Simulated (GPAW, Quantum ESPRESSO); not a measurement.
# Ni K ELNES/XANES of NiSe (Sederholmite, P6_3/mmc) from DFT, part 4 of 4

Do two independent programs agree on the Ni K edge of NiSe (Sederholmite, P6_3/mmc)? The same cell and functional are run with XSpectra and with GPAW.

Quantum ESPRESSO 7.5 and GPAW 26.7.0; core-hole supercells, plane-wave PAW LDA.

So far. Step 11 (Spectrum with XCH, Ni atom 3 (GPAW)): Main maxima below 30 eV (height): 0.5 eV (0.20), 7.1 eV (1.86) and 15.3 eV (1.26).  Step 11 (Spectrum with XCH, Ni atom 3 (GPAW)): The total-energy difference is 8311.70 eV.

## (12) The two programs side by side

The line shapes differ (Lorentzian half width 0.72 eV up to 4 eV, rising linearly to 1.75 eV at 25 eV (not a setting of the program: the run's 0.4 eV curve was folded afterwards with a further Lorentzian), against Gaussian full width 1.44 eV up to 4 eV, rising linearly to 3.5 eV at 25 eV), so both get a further Gaussian of 1.5 eV full width before they are compared; the Lorentzian tails remain.

```csv
E (eV),XSpectra,GPAW
-2.00,0.08,0.00
-1.25,0.10,0.03
-0.50,0.14,0.08
0.25,0.19,0.14
1.00,0.21,0.14
1.75,0.21,0.10
2.50,0.26,0.13
3.25,0.38,0.28
4.00,0.56,0.53
4.75,0.75,0.81
5.50,0.97,1.15
6.25,1.21,1.52
7.00,1.36,1.73
7.75,1.37,1.67
8.50,1.28,1.44
9.25,1.18,1.21
10.00,1.13,1.08
10.75,1.12,1.07
11.50,1.14,1.12
12.25,1.18,1.17
13.00,1.22,1.18
13.75,1.24,1.20
14.50,1.26,1.22
15.25,1.28,1.24
16.00,1.28,1.22
16.75,1.26,1.16
17.50,1.24,1.10
18.25,1.22,1.06
19.00,1.21,1.06
19.75,1.22,1.06
20.50,1.23,1.06
21.25,1.23,1.03
22.00,1.21,1.01
22.75,1.19,0.98
23.50,1.18,0.97
24.25,1.19,0.96
25.00,1.19,0.96
25.75,1.20,0.95
26.50,1.20,0.93
27.25,1.18,0.89
28.00,1.16,0.85
28.75,1.14,0.81
29.50,1.13,0.80
30.25,1.13,0.80
31.00,1.14,0.81
31.75,1.16,0.83
```

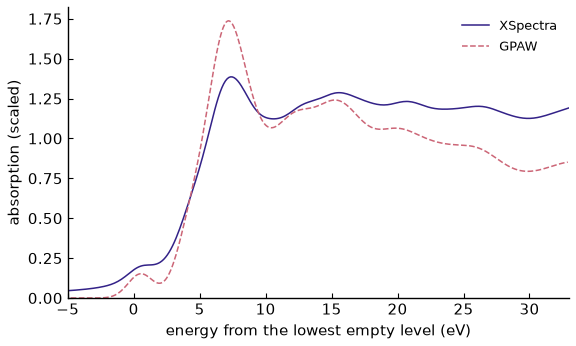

XSpectra and GPAW after a common extra broadening.

```csv
,XSpectra,GPAW
k mesh of the spectrum,5×5×5,4×4×4
cutoff (eV),639,500
"highest intensity below 24 eV after the common broadening, eV (height)",7.4 (1.39),7.2 (1.74)
"zero, corrected photon energy (eV)",8315.1,8311.7
"core time, hole field and spectrum",51 min,–
```

## (13) What the core hole does

XSpectra's curves. Both curves are counted from their own zero, so only the shift of weight within the empty states shows.

```csv
E (eV),no hole,XCH
-2.0,0.07,0.07
-1.0,0.10,0.10
0.0,0.19,0.19
1.0,0.22,0.21
2.0,0.19,0.20
3.0,0.29,0.31
4.0,0.50,0.56
5.0,0.71,0.80
6.0,1.03,1.14
7.0,1.35,1.44
8.0,1.36,1.38
9.0,1.23,1.18
10.0,1.14,1.12
11.0,1.10,1.11
12.0,1.18,1.17
13.0,1.27,1.23
14.0,1.25,1.24
15.0,1.30,1.29
16.0,1.36,1.29
17.0,1.32,1.25
18.0,1.27,1.22
19.0,1.24,1.20
20.0,1.27,1.23
21.0,1.31,1.24
22.0,1.28,1.20
23.0,1.23,1.18
24.0,1.24,1.18
25.0,1.26,1.19
26.0,1.28,1.21
27.0,1.25,1.20
28.0,1.22,1.16
29.0,1.21,1.13
30.0,1.19,1.12
31.0,1.18,1.14
32.0,1.21,1.16
```

With each curve scaled to its own mean, the area from −2 to 6 eV with the hole is 2.9 against 2.7, and the centre of weight from −1 to 20 eV moves by -0.2 eV (first and strongest maxima below 20 eV: 0.5 eV (0.23), 7.4 eV (1.39), 13.1 eV (1.27) and 16.0 eV (1.36) without the hole, 0.5 eV (0.22), 7.1 eV (1.44) and 15.5 eV (1.30) with it), a small effect on these measures.

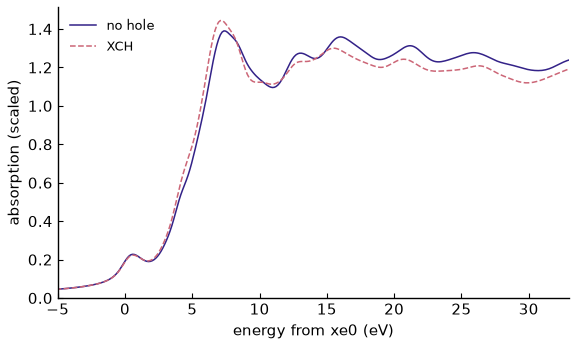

The Ni K edge with and without the core hole, each from its own zero; the highest intensity below 24 eV lies at 7.1 eV with the hole.

## (14) Runs not followed above

These runs aren't followed: redraws of a spectrum that repeat one shown, runs with a planted fault or a state judged unsound, or a program's part that gave no sound spectrum.

| program | step | status | elapsed |
| --- | --- | --- | --- |
| Quantum ESPRESSO | no core hole, redrawn | converged | 11 s |
| Quantum ESPRESSO | spectrum with XCH, redrawn | converged | 7.2 s |

## (15) Results

| Item | Value |
| --- | --- |
| absorber and edge | Ni K, atom 3 of the ground-state input (counted from 1) |
| surroundings | 6 Se at 2.50 Å (octahedral, site symmetry -3m) |
| highest intensity below 24 eV (XSpectra, narrow line) | 7.1 eV above the zero, height 1.44 |
| photon energy of the zero, with the added terms | 8315.1 eV (raw 8343.9 eV; LDA puts this hole about 18 eV below PBE, itself good to a few eV) |

**Reading.** The two programs agree on where the features lie, less on their heights: 15 % r.m.s. remains over the first 14 eV after a relative shift of 0.2 eV, and their photon-energy zeros differ by 3.4 eV. What differs may come from the PAW partial waves, meshes, cutoffs and line shapes. An offset of the zeros of this size is more than meshes or line shapes can give; the atomic core treatment of the two data sets is the likely place. In XSpectra the Ni K edge of atom 3, with 6 Se at 2.50 Å (octahedral, site symmetry -3m), has its highest intensity of the first 24 eV at 7.1 eV above the zero, near 8322 eV in photon energy (LDA puts this hole about 18 eV below PBE, itself good to a few eV), 1.4 times the mean level of the first 20 eV (Lorentzian half width 0.72 eV up to 4 eV, rising linearly to 1.75 eV at 25 eV (not a setting of the program: the run's 0.4 eV curve was folded afterwards with a further Lorentzian)). In XSpectra: With each curve scaled to its own mean, the area from −2 to 6 eV with the hole is 2.9 against 2.7, and the centre of weight from −1 to 20 eV moves by -0.2 eV (first and strongest maxima below 20 eV: 0.5 eV (0.23), 7.4 eV (1.39), 13.1 eV (1.27) and 16.0 eV (1.36) without the hole, 0.5 eV (0.22), 7.1 eV (1.44) and 15.5 eV (1.30) with it), a small effect on these measures. The quadrupole part peaks at 0.5 eV with 0.5 % of the dipole spectrum's mean level. 3 further runs of this session are left out of this account as redundant. The unit cell's mesh shows no gap over 0.35 eV. That is right for a metallic compound; for a small-gap or correlated insulator it would be the fault of the functional or of the assumed magnetic order, and the hole would be screened too well. Quadrupole 1s→3d transitions, which feed the pre-edge, are not in the dipole spectrum. The starting moments shrank to 0.00 μB or less, so this is hardly a magnetic state. The holes are only 6.3 Å apart, so the shape is probably not converged with cell size; no larger cell was run here. Lifetime broadening is put in by hand, and intensities beyond about 20 eV depend on it and on the partial waves. The structure is a published determination, not relaxed.

Wall times in the study that this comes from, which may hold more runs than are used here (NiSe), on shared hosts:

| program | run | level | atoms | k-mesh | cutoff | spectrum's k-mesh | empty bands | core hole | hardware | wall time |
| --- | --- | --- | --- | --- | --- | --- | --- | --- | --- | --- |
| Quantum ESPRESSO's pw.x | SCF | LDA, spin-polarised | 4 | 8×8×5 | 47 Ry | – | – | – | 4 MPI ranks of Arm Neoverse V1 | 22 s |
| Quantum ESPRESSO's xspectra.x | absorption spectrum | LDA | 4 | 7×7×5 | 47 Ry | – | – | – | 4 MPI ranks of Arm Neoverse V1 | 1.8 min |
| Quantum ESPRESSO's xspectra.x | a stored spectrum broadened anew | LDA | 4 | 7×7×5 | 47 Ry | – | – | – | 1 thread of Arm Neoverse V1 | 11 s |
| Quantum ESPRESSO's pw.x | SCF | LDA, spin-polarised | 12 | 5×5×5 | 47 Ry | – | – | XCH | 4 MPI ranks of Arm Neoverse V1 | 3.7 min |
| Quantum ESPRESSO's xspectra.x | absorption spectrum | LDA | 12 | 5×5×5 | 47 Ry | – | – | XCH | 4 MPI ranks of Arm Neoverse V1 | 9 min |
| Quantum ESPRESSO's xspectra.x | a stored spectrum broadened anew | LDA | 12 | 5×5×5 | 47 Ry | – | – | XCH | 1 thread of Arm Neoverse V1 | 7.2 s |

Each time is that of one step. Some steps read the files of earlier runs, which need not all be listed here.

[Banner, clock and machine lines of the logs are left out without a mark of their own.]

[Logs are printed without paths, hosts, clocks, repeated set-up lines and the standing remarks that a program may print on its own settings, such as how far it seeks lower states.]

[Hosts, paths, dates, database ids (printed as entryN), source tags and the programs' standing remarks are cut or masked in the printed files.]

[Lists of maxima count a maximum above −3 eV only where it reaches 4 % of the highest in the window and stands out from its surroundings by 2 % of it (1.5 % where it reaches 55 %); shoulders and weaker maxima are passed over, and of the rest the first, up to two pre-edge ones and the few strongest are named.]
